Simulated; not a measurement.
# Sn_Sr (+2) in a 54-atom cell of SrO (Fm-3m), part 2 of 2

Aim: the structure, spin and electronic states of Sn_Sr in SrO (Fm-3m) with charge +2. The model is a cell of 54 host atoms with 1 Sr taken out and 1 Sn put in.

Plane-wave PAW DFT, r2SCAN; relaxation and single points of a defect supercell at fixed charge in a uniform background.

So far: Set-up; Geometry, r2SCAN.

## Step 3: Single point

Level of this step: plane-wave PAW DFT, r2SCAN; single point of a charged defect supercell on the structure relaxed with r2SCAN; PAW set soft_1.

The relaxed structure is kept and the sampling changed to a 2×2×2 shifted mesh. This run also reports how far each state near the gap is spread.

The sampling is now a 2×2×2 shifted mesh.

The input, qp2.point/input.yaml:

```yaml
crystal:
  checkpoint: "../qp2.relax.run"
  host: checkpoint
total_charge: 2
basis:
  ecutwfc: 500
  xc_grid: 2
hamiltonian:
  xc: r2scan
  pseudopotentials: { kind: paw, paw: { folder: soft_1 } }
kpoints:
  mp_grid: { grid: [2, 2, 2], shift: [0.5, 0.5, 0.5] }
scf:
  occupations: { method: fermi_dirac, width: 0.01 }
  max_iter: 100
output:
  forces: true
  eigenvalues: true
  charged_corrections:
    epsilon: 3.86
    static_epsilon: 21.43
    defect_position: [0.5, 0.5, 0.5]
  eigenstates: { localisation: true }
  populations: true
  band_densities: [{ bands: [v1, v1] }, { bands: [c1, c1] }]
  write_density: true
  write_potential: true
  volumetric_format: npy
  elf: true
checkpoint:
  read: "../qp2.relax.run"
  write: "../qp2.point.run"
  compress: false
  write_wavefunctions: false
  write_every: 100000
```

On the command line:

```
> dft run input.yaml --threads 4 --pin off --max-ram 15073MiB --backend cpu --events-out ev --progress --plain --runs-dir out
```

Numbers of over 12 decimals in the logs are rounded to 6 here.

The log of the run:

```text
[...]
crystal.checkpoint: the structure is that of <dir>, a `relax` run, at its step 6: its result, under r2scan at a charge of 2 e; 54 atoms read, 0 with a starting moment; crystal.structure_sha256 for this input is
[...]
Crystal: 54 atoms, lattice volume = 927.516 Å³
Basis set: ecut = 500 eV, 23505 PW (Γ), exchange–correlation on 160×160×160 points (8 copies of the dense FFT grid, shifted against one another)
Bands: 271, of which v1, the nominal top of the filled ones, is band 217 counted from 1 (216 counted from 0)
Symmetry: 1 space group operations
[...]
k-points: 4 of 8 (time reversal used)
[...]
Stability of the state it starts from, as read at its close in the unpolarized treatment: not read negative (Ritz values of 1 − χ₀K, real part plus size of imaginary part, from 1.1 to 2.1, by its mixing steps under no symmetry)
[...]
SCF iter   1: F=—  HF=-113929.985672 eV  |F-HF|=—  |Δ(HF+E_count)|=         —  Δρ=5.20e-4  dr2=2.58e-3  dr2_τ=1.31e-4  ethr=2.88e-7  ⟨swp⟩=8.8  Hψ=10475  notcnv=0  defer=36
eigensolver tolerance schedule calibrated: the retry pair's looser diagonalisation under-reported the residual by θ = 0.52 (0.13/decade); [...]
[...]
SCF iter   2: F=—  HF=-113929.985153 eV  |F-HF|=—  |Δ(HF+E_count)|=   5.20e-4  Δρ=2.57e-4  dr2=2.89e-4  dr2_τ=9.97e-5  ethr=2.88e-7  ⟨swp⟩=2.0  Hψ=1984  notcnv=0  defer=26
[...]
SCF iter   6: F=-113929.986798 eV  HF=-113929.986798 eV  |F-HF|=1.95e-9  |Δ(HF+E_count)|=   7.93e-8  Δρ=1.93e-6  dr2=2.37e-8  dr2_τ=4.81e-9  ethr=1.41e-11  ⟨swp⟩=22.0  Hψ=10591  notcnv=0
SCF 1 converged in 6 iterations: F = -113929.986798 eV  dr2 = 2.37e-8
[...]
SCF converged after 6 iterations
Free energy (F): -113929.986798 eV
[...]
Internal energy: -113929.986798 eV  (E = F + TS)
E sigma→0 (E₀):  -113929.986798 eV
Fermi energy:    9.342376 eV
[...]
--- Forces (eV/Å), atoms counted from 1 ---
  atom   1  Sr    -0.00103156    -0.00061283    -0.00075100
  atom   2  O      0.00019869    -0.00009749    -0.00007662
  [... 18 atoms left out ...]
  atom  21  Sr     0.00298196     0.00397282     0.00281181
  [... 3 atoms left out ...]
  atom  25  Sr     0.00294950     0.00321266     0.00370069
  [... 1 atom left out ...]
  atom  27  Sn    -0.00126170    -0.00081177    -0.00065237
  [... 2 atoms left out ...]
  atom  30  O     -0.00113683    -0.00053598    -0.01384628
  [... 3 atoms left out ...]
  atom  34  O     -0.00053351    -0.01349177    -0.00078891
  [... 1 atom left out ...]
  atom  36  O      0.01370161     0.00059829     0.00022942
  [... 2 atoms left out ...]
  atom  39  Sr     0.00480609    -0.00504391     0.00007379
  [... 6 atoms left out ...]
  atom  46  O     -0.01385643     0.00016594    -0.00095156
  [... 1 atom left out ...]
  atom  48  O     -0.00037036     0.01455492    -0.00022248
  [... 3 atoms left out ...]
  atom  52  O      0.00009743     0.00026702     0.01416093
  [... 2 atoms left out ...]
  max |Σ_I F_I| component: 5.69e-3 eV/Å
--- Charged-cell corrections in eV (Makov–Payne, q = +2.000 e, ε = 3.860 of the electrons, 21.430 with the ions) ---
[...]
E_corr1          = +2.209667  (monopole, q²α_M/2εL)
  F Makov-Payne    = n/a  (the rows are of the electrons' constant alone; dft place-levels tells what screens the charge)
[...]
--- Band table (eV) ---
[...]
[... further k-points left out ...]
--- Löwdin populations: 54 sites ---
  site symbol       q [e]
     0     Sr      8.3312
     1      O      7.3570
  [... 18 atoms left out ...]
    20     Sr      8.3216
  [... 3 atoms left out ...]
    24     Sr      8.3215
  [... 1 atom left out ...]
    26     Sn     12.4914
  [... 2 atoms left out ...]
    29      O      7.1831
  [... 3 atoms left out ...]
    33      O      7.1830
  [... 1 atom left out ...]
    35      O      7.1831
  [... 2 atoms left out ...]
    38     Sr      8.3215
  [... 6 atoms left out ...]
    45      O      7.1831
  [... 1 atom left out ...]
    47      O      7.1830
  [... 3 atoms left out ...]
    51      O      7.1831
  [... 2 atoms left out ...]
  spilling = 0.016785 (of n_electrons = 434.000000)
--- Band densities, each state counted as filled ---
  window                                       electrons  max residual (eV)  cut levels
  bands: [v1, v1]                               2.000000             3.0e-9           1
  bands: [c1, c1]                               2.000000             3.9e-4           0
```

Run time: 2.2 min. Hardware: 4 threads of Arm Neoverse V1, shared host; peak memory 5.7 GiB; 8.6 min of CPU time.

Reading the cycles: dr2 is the Hartree energy of the density residual (eV), the measure of convergence; HF is the Harris–Foulkes estimate of the energy, which meets the free energy F at convergence.

Under r2SCAN at a 2×2×2 shifted mesh the largest force component on this structure is 0.01 eV/Å.

States next to the filling edge at the first k-point, on the run's own zero (eigenstates.tsv). The participation number counts the atoms that a state is spread over, of 54; bands count from 0.

```
spin  band  energy (eV)  occupation  participation  largest share on  share
both   211        7.444        2.00           18.9               O54   0.08
both   212        7.454        2.00           16.7               O50   0.10
both   213        7.454        2.00           16.9               O28   0.10
both   214        7.455        2.00           16.1               O10   0.09
both   215        7.538        2.00           18.5               O18   0.07
both   216        7.538        2.00           18.5               O26   0.07
both   217       11.139        0.00           17.0              Sn27   0.18
both   218       11.827        0.00           44.0              Sr13   0.04
both   219       11.828        0.00           44.0               Sr5   0.04
both   220       11.899        0.00           43.1               Sr5   0.04
both   221       12.305        0.00           46.8               Sr3   0.03
```

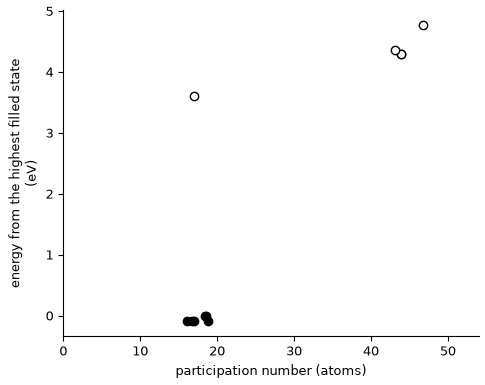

States next to the filling edge at the first k-point: energy against spread. Filled marks are occupied, open marks empty.

Under r2SCAN at the first k-point of a 2×2×2 shifted mesh, the highest filled state is spread over 18 of 54 atoms, and the lowest empty one, 3.60 eV above it, is spread over 17 of 54 atoms.

Valence electrons by atom (Löwdin), nearest atoms first, with the excess over far atoms of the same element, which can also hold differences between inequivalent host sites (the log counts sites from 0):

```
atom  distance from the centre (Å)  electrons  excess
Sn27                          0.01     12.491       -
 O46                          2.18      7.183  -0.182
 O30                          2.18      7.183  -0.182
 O48                          2.18      7.183  -0.182
 O34                          2.19      7.183  -0.182
 O52                          2.19      7.183  -0.182
 O36                          2.19      7.183  -0.182
Sr21                          3.63      8.322  -0.005
```

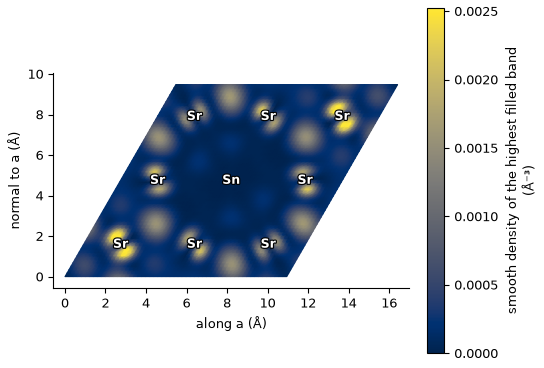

Smooth density of the highest filled band in the ac plane at fractional y = 0.500, through the centre, with atoms of Sr and Sn within 0.45 Å of it.

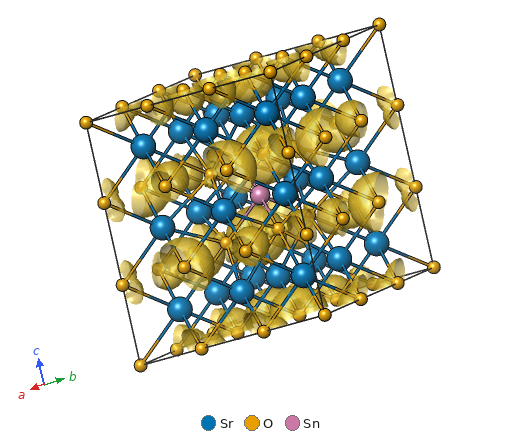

Surface of smooth density of the highest filled band = 0.0075 Å⁻³, which holds about 70 % of the integral of its size. Bonds to atoms that aren't drawn are left out.

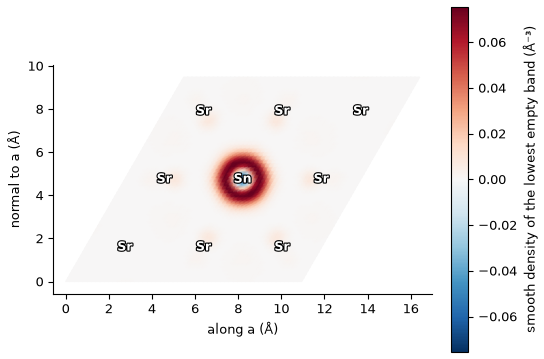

Smooth density of the lowest empty band in the ac plane at fractional y = 0.500, through the centre, with atoms of Sr and Sn within 0.45 Å of it.

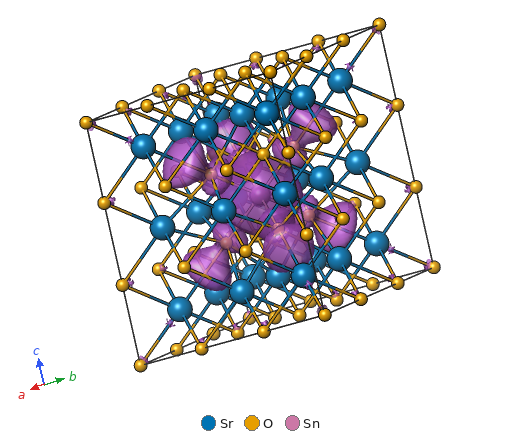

Surfaces of smooth density of the lowest empty band = ±0.01 Å⁻³, which hold about 50 % of the integral of its size. The two colours are the two signs. Bonds to atoms that aren't drawn are left out.

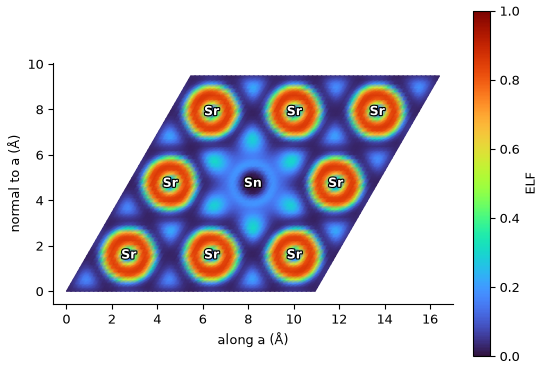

ELF in the ac plane at fractional y = 0.500, through the centre, with atoms of Sr and Sn within 0.45 Å of it. It is the smooth field of the valence electrons, not physical close to the nuclei.

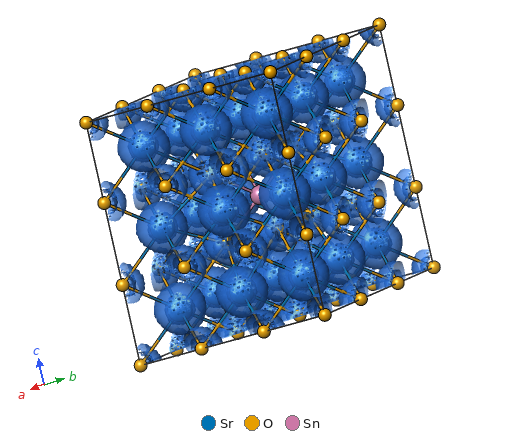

Surface of ELF = 0.79. Bonds to atoms that aren't drawn are left out.

From the caveats of place-levels on the r2SCAN run of this state at a 2×2×2 shifted mesh, each cut to its opening words:

- charge +2: it parts from the run at its places by a charge that spreads by about 3.1 Å along one vector (1.5 Å or more is wide), by its potential at epsilon 3.86, taken [...]
- charge +2: its alignment with the host at atomic sites is doubtful: the cell is too small to show whether the defect's potential has decayed: take a larger one

## Step 4: Summary of results

```
charge                                                                 : +2
total moment                                                           : none, the run has no spin polarisation
energy gained in the first finished relaxation of this state as set up : 3.54 eV, from the randomly displaced start
largest displacement from the ideal sites                              : 0.40 Å
neighbours of Sn27                                                     : O 2.18, O 2.18, O 2.18, O 2.18, O 2.18, O 2.18 Å
move of Sn27 off its site                                              : 0.00 Å
highest filled state at the first k-point                              : spread over 18 of 54 atoms
lowest empty state at the first k-point                                : 3.60 eV above it, spread over 17 of 54 atoms
```

In words: At charge +2 the cell relaxes by 3.54 eV from its start (a figure that depends in part on that start) in its first finished relaxation; after the last one (r2SCAN) atoms stand up to 0.40 Å from the ideal sites; at the first k-point the highest filled state is spread over 18 of 54 atoms and the lowest empty one lies 3.60 eV above it. place-levels (r2SCAN) holds charge +2 at 0 μB, and puts (+2/+1) at 2.46 eV (no change of the lowest state) above the valence top, with a gap of 3.80 eV. The energy fell by 3.538 eV from the randomly displaced start; against the sites as typed, O48 ends farthest off, by 0.40 Å, once the mean shift is taken out. Against a neutral run at the same places, place-levels reads the difference in charge as wide (3.08 Å where it is widest against the cell, wide from 1.55 Å); the carrier so read can be that of either run. What this leaves open: r2SCAN makes the gap too small and tends to spread out bound carriers; spin–orbit coupling, which can matter with heavy atoms, is left out.

[Logs are printed without paths, hosts, clocks, repeated set-up lines and the standing remarks that a program may print on its own settings, such as how far it seeks lower states.]

[Hosts, paths, dates, database ids (printed as entryN), source tags and the programs' standing remarks are cut or masked in the printed files.]

[A defect's name tells the site on which it was built; relaxed atoms can leave that site.]

[For some hosts the program warned that the k-mesh of the response run may be too coarse for force constants and the static dielectric constant; such warnings are not shown here.]
